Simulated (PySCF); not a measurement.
# IBr (iodine monobromide) at M06-2X/def2-TZVP (core potential)

What is the vertical singlet–triplet gap of IBr (iodine monobromide) at M06-2X/def2-TZVP (core potential)? Input form: a Python script.

The results are computed with PySCF 2.14.0.

3 further runs of the same task are left out: 3 set aside as unsound or not needed. Runs told in other sessions of the task aren't counted.

## (1) The structure to begin with

IBr: 2 atoms, total charge 0, spin state singlet. As SMILES, `BrI`. The coordinates come from a GFN2-xTB relaxation.

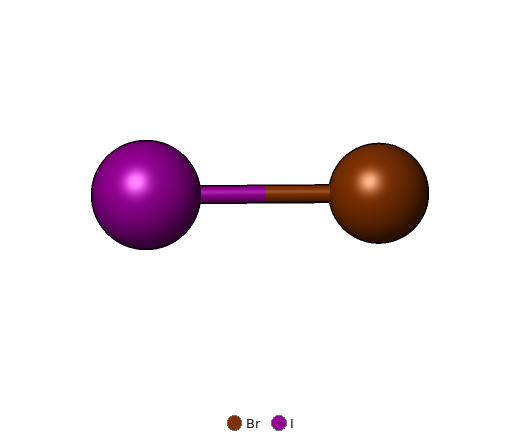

The structure, seen from a chosen angle (bromine brown, iodine purple).

## (2) A single-point energy at M06-2X/def2-TZVP (core potential)

File job.py:

```python
# iodine monobromide
from pyscf import gto, dft

mol = gto.Mole()
mol.atom = 'Br 0.000000 0.000000 0.000000; I 0.000000 0.000000 2.457970'
mol.spin = 0
mol.ecp = {'I': 'def2-svp'}
mol.basis = 'def2-tzvp'
mol.max_memory = 1860
mol.verbose = 4
mol.build()

myscf = dft.RKS(mol)
myscf.xc = 'm06-2x'
myscf.grids.level = 5
myscf.conv_tol = 1e-10
myscf.kernel()
if not myscf.converged:
    myscf = myscf.newton().run(myscf.mo_coeff, myscf.mo_occ)

energy = myscf.e_tot
print('E = %.10f Eh' % energy)
```

On the command line:

```
$ OMP_NUM_THREADS=1 python job.py
```

Standard output:

```text
PySCF version 2.14.0

[INPUT] num. atoms = 2
[INPUT] num. electrons = 60
[INPUT] charge = 0
[INPUT] spin (= nelec alpha-beta = 2S) = 0
[INPUT] symmetry False subgroup None
[INPUT] Mole.unit = angstrom
[INPUT] Symbol           X                Y                Z      unit          X                Y                Z       unit  Magmom
[INPUT]  1 Br     0.000000000000   0.000000000000   0.000000000000 AA    0.000000000000   0.000000000000   0.000000000000 Bohr   0.0
[INPUT]  2 I      0.000000000000   0.000000000000   2.457970000000 AA    0.000000000000   0.000000000000   4.644890122397 Bohr   0.0

nuclear repulsion = 188.37905245182
number of shells = 32
number of NR pGTOs = 198
number of NR cGTOs = 98
basis = def2-tzvp
ecp = {'I': 'def2-svp'}

******** <class 'pyscf.dft.rks.RKS'> ********
method = RKS
initial guess = minao
damping factor = 0
level_shift factor = 0
DIIS = <class 'pyscf.scf.diis.CDIIS'>
diis_start_cycle = 1
diis_space = 8
diis_damp = 0
SCF conv_tol = 1e-10
SCF conv_tol_grad = None
SCF max_cycles = 50
direct_scf = True
direct_scf_tol = 1e-13
XC library pyscf.dft.libxc version 7.0.0
    S. Lehtola, C. Steigemann, M. J.T. Oliveira, and M. A.L. Marques.,  SoftwareX 7, 1–5 (2018)
XC functionals = m06-2x
    Y. Zhao and D. G. Truhlar.,  Theor. Chem. Acc. 120, 215 (2008)
    Y. Zhao and D. G. Truhlar.,  Theor. Chem. Acc. 120, 215 (2008)
radial grids:
    Treutler-Ahlrichs [JCP 102, 346 (1995); DOI:10.1063/1.469408] (M4) radial grids

becke partition: Becke, JCP 88, 2547 (1988); DOI:10.1063/1.454033
pruning grids: <function nwchem_prune>
grids dens level: 5
symmetrized grids: False
atomic radii adjust function: <function treutler_atomic_radii_adjust>
small_rho_cutoff = 0
Set gradient conv threshold to 1e-05
Initial guess from minao.
tot grids = 91560
init E= -2828.51644719114
  HOMO = -0.672217729512704  LUMO = -0.640376892463097  gap/eV = 0.86643
cycle= 1 E= -2869.93192789908  delta_E= -41.4  |g|= 3.27  |ddm|= 18.8

WARN: HOMO 0.0295340053355757 == LUMO 0.0295340053355929

cycle= 2 E= -2868.25944053741  delta_E= 1.67  |g|=  3.7  |ddm|= 13.5
  HOMO = -0.29005694553196  LUMO = -0.115750059725499  gap/eV = 4.74313
cycle= 3 E= -2871.62460962838  delta_E= -3.37  |g|= 0.714  |ddm|= 11.8
  HOMO = -0.278038378240153  LUMO = -0.127353316064429  gap/eV = 4.10035
cycle= 4 E= -2871.77919370897  delta_E= -0.155  |g|= 0.457  |ddm|= 1.31
  HOMO = -0.307711364534021  LUMO = -0.0909462072496865  gap/eV = 5.89848
cycle= 5 E= -2871.82407022889  delta_E= -0.0449  |g|= 0.119  |ddm|= 0.392
  HOMO = -0.321299624241233  LUMO = -0.0967526997018808  gap/eV = 6.11023
cycle= 6 E= -2871.82795798928  delta_E= -0.00389  |g|= 0.0296  |ddm|= 0.116
  HOMO = -0.323737842044402  LUMO = -0.0962812599595253  gap/eV = 6.18941
cycle= 7 E= -2871.82819336922  delta_E= -0.000235  |g|= 0.0122  |ddm|= 0.0505
  HOMO = -0.323391723153819  LUMO = -0.095786602139853  gap/eV = 6.19345
cycle= 8 E= -2871.82821503144  delta_E= -2.17e-05  |g|= 0.00142  |ddm|= 0.00799
  HOMO = -0.32318828447985  LUMO = -0.0955460298448827  gap/eV = 6.19446
cycle= 9 E= -2871.82821592682  delta_E= -8.95e-07  |g|= 0.000412  |ddm|= 0.00263
  HOMO = -0.323182381064798  LUMO = -0.0955195144201753  gap/eV = 6.19502
cycle= 10 E= -2871.82821599185  delta_E= -6.5e-08  |g|= 0.000118  |ddm|= 0.000828
  HOMO = -0.323202708014736  LUMO = -0.0955433441697835  gap/eV = 6.19493
cycle= 11 E= -2871.82821599723  delta_E= -5.38e-09  |g|= 3.55e-05  |ddm|= 0.000217
  HOMO = -0.323199351755119  LUMO = -0.0955374693337632  gap/eV = 6.19500
cycle= 12 E= -2871.82821599765  delta_E= -4.17e-10  |g|= 6.07e-06  |ddm|= 5.3e-05
  HOMO = -0.323199388479838  LUMO = -0.0955377979870633  gap/eV = 6.19499
cycle= 13 E= -2871.82821599767  delta_E= -1.41e-11  |g|= 1.85e-06  |ddm|= 1.61e-05
  HOMO = -0.3231995653855  LUMO = -0.09553786329964  gap/eV = 6.19499
Extra cycle  E= -2871.82821599766  delta_E= 7.28e-12  |g|= 1.62e-06  |ddm|= 3.69e-06
converged SCF energy = -2871.82821599766
E = -2871.8282159977 Eh
```

It took 21 s on 1 thread of Arm Neoverse V1, shared host; peak memory 0.51 GiB.

## (3) The triplet at the same level

File calc.py:

```python
from pyscf import gto, dft

mol = gto.M(
    atom='Br 0.000000 0.000000 0.000000; I 0.000000 0.000000 2.457970',
    spin=2,
    verbose=4,
    basis='def2-tzvp',
    max_memory=1860,
    ecp={'I': 'def2-svp'},
)

calc0 = dft.UKS(mol)
calc0.xc = 'm06-2x'
calc0.conv_tol = 1e-10
calc0.grids.level = 5
calc0.kernel()
if not calc0.converged:
    calc0 = calc0.newton().run(calc0.mo_coeff, calc0.mo_occ)

e_final = calc0.e_tot
print(f'total energy: {e_final:.8f} hartree')
```

On the command line:

```
$ OMP_NUM_THREADS=1 python calc.py
```

Standard output:

```text
PySCF version 2.14.0

[INPUT] num. atoms = 2
[INPUT] num. electrons = 60
[INPUT] charge = 0
[INPUT] spin (= nelec alpha-beta = 2S) = 2
[INPUT] symmetry False subgroup None
[INPUT] Mole.unit = angstrom
[INPUT] Symbol           X                Y                Z      unit          X                Y                Z       unit  Magmom
[INPUT]  1 Br     0.000000000000   0.000000000000   0.000000000000 AA    0.000000000000   0.000000000000   0.000000000000 Bohr   0.0
[INPUT]  2 I      0.000000000000   0.000000000000   2.457970000000 AA    0.000000000000   0.000000000000   4.644890122397 Bohr   0.0

nuclear repulsion = 188.37905245182
number of shells = 32
number of NR pGTOs = 198
number of NR cGTOs = 98
basis = def2-tzvp
ecp = {'I': 'def2-svp'}

[... 34 lines left out ...]
WARN: beta  nocc = 29  HOMO -0.672217729512833 >= LUMO -0.672217729512681
[... 1 line left out ...]
WARN: HOMO -0.640376892463094 >= LUMO -0.672217729512681
[... 5 lines left out ...]
WARN: HOMO 0.039645710057493 >= LUMO 0.0369850727076783
[... 9 lines left out ...]
WARN: HOMO -0.212896654988285 >= LUMO -0.228230378229196
[... 54 lines left out ...]
converged SCF energy = -2871.75254520796  <S^2> = 2.0106443  2S+1 = 3.0070879
total energy: -2871.75254521 hartree
```

It took 49 s on 1 thread of Arm Neoverse V1, shared host; peak memory 0.52 GiB.

## (4) Outcome

Level: M06-2X/def2-TZVP (core potential).

```
                                        quantity           value
                           singlet: total energy  -2871.82822 Eh
                          singlet: dipole moment          0.81 D
                            singlet: HOMO energy        -8.79 eV
                            singlet: LUMO energy        -2.60 eV
                          singlet: HOMO–LUMO gap         6.19 eV
                           triplet: total energy  -2871.75255 Eh
                          triplet: dipole moment          1.81 D
     triplet: HOMO energy (highest over α and β)        -6.62 eV
      triplet: LUMO energy (lowest over α and β)        -4.34 eV
                                   triplet: ⟨S²⟩           2.011
vertical energy of the triplet above the singlet        2.059 eV
```

What this shows: At this shape the triplet lies 2.06 eV (199 kJ/mol) above the singlet.
